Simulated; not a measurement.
# Magnetic state of NaNiO2 from several starts, part 2 of 2

Does NaNiO2 prefer parallel or opposed moments?

Plane-wave spin-polarised DFT; first run at LDA with U = 3.6 eV on Ni d; each input names its own settings.

So far, largest site moment (μB): step 2 (start 1: ferro +) 0.965; step 3 (run 2 (antiferro q=(1/2,1/2,1/2) +−)) 0.959.

## (4) Order 3, typed as antiferro q=(0,1/2,1/2) +−

Level of this step: LDA with U = 3.6 eV on Ni d; plane-wave spin-polarised DFT, collinear, default PAW files, self-consistent single point.

The density is converged from the given moments; the state reached depends on that start.

The shells start from the occupation matrices of the lowest run so far, in the hope that the orders share one orbital state.

The cell is doubled to 8 atoms to hold this order.

This run holds the same structure in another cell (a 10.890 → 5.445 Å, b 10.485 → 10.890 Å, α 16.1 → 15.7°, β 15.7 → 27.5°, γ 15.7 → 31.4°).

Contents of input.yaml:

```yaml
crystal:
  lattice:
    - [1.4725919176, 0.85020134, 5.1728483878]
    - [-2.9451838352, 1.70040268, 10.3456967756]
    - [-1.4725919176, -0.85020134, 10.3456967756]
  atoms:
    - { symbol: Na, position: [0.5, 0.0, 0.5] }
    - { symbol: Na, position: [0.5, 0.5, 0.5] }
    - { symbol: Ni, position: [0.0, 0.0, 0.0], spin: 2.0 }
    - { symbol: Ni, position: [0.0, 0.5, 0.0], spin: -2.0 }
    - { symbol: O, position: [0.26896567, 0.0, 0.26896567] }
    - { symbol: O, position: [0.26896567, 0.5, 0.26896567] }
    - { symbol: O, position: [0.73103433, 0.0, 0.73103433] }
    - { symbol: O, position: [0.73103433, 0.5, 0.73103433] }
magnetization:
  spin_polarized: true
kpoints:
  mp_grid: { grid: [10, 5, 10] }
hamiltonian:
  xc: lda
  hubbard:
    occupation_matrices:
      a1_more:
        matrix:
          - [0.9935, 0.0, 0.0, 0.0, 0.0]
          - [0.0, 0.8839, 0.0, 0.0, 0.0782]
          - [0.0, 0.0, 0.8839, 0.0782, 0.0]
          - [0.0, 0.0, 0.0782, 0.9356, 0.0]
          - [0.0, 0.0782, 0.0, 0.0, 0.9356]
      a1_less:
        matrix:
          - [0.9919, 0.0, 0.0, 0.0, 0.0]
          - [0.0, 0.6004, 0.0, 0.0, 0.3176]
          - [0.0, 0.0, 0.6004, 0.3176, 0.0]
          - [0.0, 0.0, 0.3176, 0.7372, 0.0]
          - [0.0, 0.3176, 0.0, 0.0, 0.7372]
    sites:
      - { site: 2, l: d, u_eff: 3.6, starting_ns: [{ spin: up, occupation_matrix: a1_more }, { spin: down, occupation_matrix: a1_less }] }
      - { site: 3, l: d, u_eff: 3.6, starting_ns: [{ spin: up, occupation_matrix: a1_less }, { spin: down, occupation_matrix: a1_more }] }
scf:
  occupations: { method: fermi_dirac, width: 0.1 }
  lower_state_search: "off"
checkpoint:
  write: ground.run
  compress: false
  write_wavefunctions: false
  write_every: 100000
```

Run with:

```sh
dft run input.yaml --threads 2 --pin off --max-ram 5120MiB --backend cpu --events-out ev --progress --plain --runs-dir out
```

Numbers of over 12 decimals in the logs are rounded to 6 here.

Log:

```text
[...]
Crystal: 8 atoms, lattice volume = 77.717 Å³
Basis set: ecut = 420 eV, 1519 PW (Γ), FFT grids on a1, a2−a3, −2a1+a3
Bands: 50, of which v1, the nominal top of the filled ones, is band 39 counted from 1 (38 counted from 0)
Symmetry: 4 space group operations
[...]
k-points: 156 of 500
[...]
Starting moments: Σ|m| = 4 μB on 2 of 8 sites
[...]
Free energy (F): -16697.152907 eV
[...]
Internal energy: -16696.995775 eV  (E = F + TS)
E sigma→0 (E₀):  -16697.074341 eV
Entropy (-TS):   -0.157132 eV (-19.642 meV/atom)
Fermi energy:    9.430204 eV
[...]
--- Specified on-site occupations, and those of the state reported ---
  electrons in the specified blocks: 16.5992 specified, 16.5967 found
[...]
Occupation matrices written to <dir>
[key lines of the parts left out:]
SCF converged after 20 iterations
Magnetization: 0.0000 μB (39.0000 up, 39.0000 down)
```

Elapsed: 29 s, on 2 threads of Arm Neoverse V2, shared host; peak memory 1 GiB.

Site moment by atom:

```tsv
atom	site moment (μB)
Na1	0.005
Na2	-0.005
Ni3	0.981
Ni4	-0.981
O5	-0.017
O6	0.017
O7	-0.017
O8	0.017
```

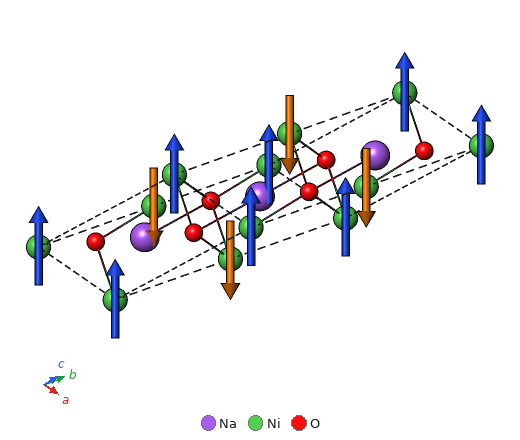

Site moment as arrows, the longest 0.981 μB. Up and down stand for the sign. Arrows give size and sign along the axis of quantisation, drawn up and down the page. The two directions have two colours. Bonds to atoms that aren't drawn are left out. Some periodic images of atoms are drawn too.

The run ends antiferromagnetic, with moments up to 0.981 μB, 6.74 meV an atom above the first run in free energy.

## (5) Order 4, typed as antiferro q=(0,0,1/2) +−

The density is converged from the given moments; the state reached depends on that start.

To compare like with like, the orbital state of the lowest run so far is carried over.

The cell is doubled to 8 atoms to hold this order.

This run holds the same structure in another cell (b 10.890 → 5.445 Å, c 10.485 → 10.890 Å, α 15.7 → 31.4°, β 27.5 → 31.4°).

input.yaml, the sections that differ from step 4:

```yaml
crystal:
  lattice:
    - [1.4725919176, 0.85020134, 5.1728483878]
    - [-1.4725919176, 0.85020134, 5.1728483878]
    - [0.0, -3.40080536, 10.3456967756]
  atoms:
    - { symbol: Na, position: [0.5, 0.5, 0.25] }
    - { symbol: Na, position: [0.5, 0.5, 0.75] }
    - { symbol: Ni, position: [0.0, 0.0, 0.0], spin: 2.0 }
    - { symbol: Ni, position: [0.0, 0.0, 0.5], spin: -2.0 }
    - { symbol: O, position: [0.26896567, 0.26896567, 0.134482835] }
    - { symbol: O, position: [0.26896567, 0.26896567, 0.634482835] }
    - { symbol: O, position: [0.73103433, 0.73103433, 0.365517165] }
    - { symbol: O, position: [0.73103433, 0.73103433, 0.865517165] }
kpoints:
  mp_grid: { grid: [10, 10, 5] }
# magnetization, hamiltonian, scf, checkpoint: as in step 4
```

Log:

```text
[...]
Crystal: 8 atoms, lattice volume = 77.717 Å³
Basis set: ecut = 420 eV, 1509 PW (Γ), FFT grids on a1−a2, a2, −a1−a2+a3
Bands: 50, of which v1, the nominal top of the filled ones, is band 39 counted from 1 (38 counted from 0)
Symmetry: 4 space group operations
[...]
k-points: 141 of 500
[...]
Starting moments: Σ|m| = 4 μB on 2 of 8 sites
[...]
Free energy (F): -16697.148293 eV
[...]
Internal energy: -16696.992492 eV  (E = F + TS)
E sigma→0 (E₀):  -16697.070393 eV
Entropy (-TS):   -0.155800 eV (-19.475 meV/atom)
Fermi energy:    9.423651 eV
[...]
--- Specified on-site occupations, and those of the state reported ---
  electrons in the specified blocks: 16.5992 specified, 16.5978 found
[...]
Occupation matrices written to <dir>
[key lines of the parts left out:]
SCF converged after 20 iterations
Magnetization: 0.0000 μB (39.0000 up, 39.0000 down)
```

It took 27 s on 2 threads; peak memory 0.96 GiB; 52 s of CPU time.

The run ends antiferromagnetic, with moments up to 0.976 μB, 7.32 meV an atom above the first run in free energy.

## (6) The states side by side

Lowest of the starts tried; no proof of the ground state. Ranking, by row:

```tsv
typed order	final state	order kept	energy over the lowest (meV an atom)	energy (meV a magnetic atom)	largest moment (μB)	net moment (μB a cell)	atoms
ferro +	ferromagnetic	yes	0	0	0.965	1	4
antiferro q=(1/2,1/2,1/2) +-	antiferromagnetic	yes	0.964	3.857	0.959	0	8
antiferro q=(0,1/2,1/2) +-	antiferromagnetic	yes	6.739	26.96	0.981	0	8
antiferro q=(0,0,1/2) +-	antiferromagnetic	yes	7.316	29.26	0.976	0	8
```

## (7) Against a Heisenberg model

Couplings from a run on the lowest state (constrained moments), the nearest shells, then any above a tenth of the largest J:

```tsv
pair	distance (Å)	mean J (meV)	range within the shell (meV)
Ni–Ni	2.95	2.92	0
Ni–Ni	5.10	-0.252	0
Ni–Ni	5.45	-0.0284	0
Ni–Ni	5.89	2.97	0
Ni–Ni	6.19	0.344	0
Ni–Ni	6.86	0.0275	0
Ni–Ni	7.79	-0.0234	0
Ni–Ni	8.02	-0.00427	0
```

With E = −Σ J e·e over ordered pairs, summed pair by pair out to 11.56 Å, the orders cost (meV a magnetic atom):

```tsv
typed order	self-consistent	from the couplings
ferro +	0.0	0.0
antiferro q=(1/2,1/2,1/2) +-	3.9	3.8
antiferro q=(0,1/2,1/2) +-	27.0	21.2
antiferro q=(0,0,1/2) +-	29.3	25.0
```

## (8) Summary of results

```json
{"lowest state found": "ferromagnetic (typed ferro +)", "largest site moment in that state": "0.965 μB", "net moment a cell in that state": "1 μB", "next state": "antiferromagnetic, 3.86 meV a magnetic atom higher"}
```

Of the runs that finished, the ferromagnetic state from the start «ferro +» lies lowest, with moments up to 0.965 μB, 3.9 meV a magnetic atom below the next, an antiferromagnetic state. The moments on Ni change by no more than 3 % between the orders, so they keep their size. The couplings rank the orders as the self-consistent runs do; the largest miss is 5.78 meV, on an order at 27.0 meV. These are free energies at a smearing of 0.1 eV; extrapolated to zero width the step to the next state is 4.77 meV a magnetic atom.

Caveats: Only free energies at a smearing of 0.1 eV are compared; with states at the Fermi level the differences shift at zero width. Only 4 distinct collinear end states were compared; further patterns, canted and longer-period orders are not in the ranking. The cell is a computed entry of a database, at its computed volume; whether it is the phase that this substance takes at low temperature was not checked, so the results belong to this structure alone. This state has no gap, for one spin at least. Whether the real crystal is a metal was not checked: correlation or a distortion that this level or cell lacks can open a gap in such compounds, and a U can create order in a metal.

[Logs and program files are shortened in this print: banners, set-up blocks, solver, clock and traceback lines can be left out without a mark of their own.]

[Logs are printed without paths, hosts, clocks, repeated set-up lines and the standing remarks that a program may print on its own settings, such as how far it seeks lower states.]

[Hosts, paths, dates, database ids (printed as entryN), source tags and the programs' standing remarks are cut or masked in the printed files.]

[Where a cell is said to come from a database of computed structures, the database is the Materials Project.]
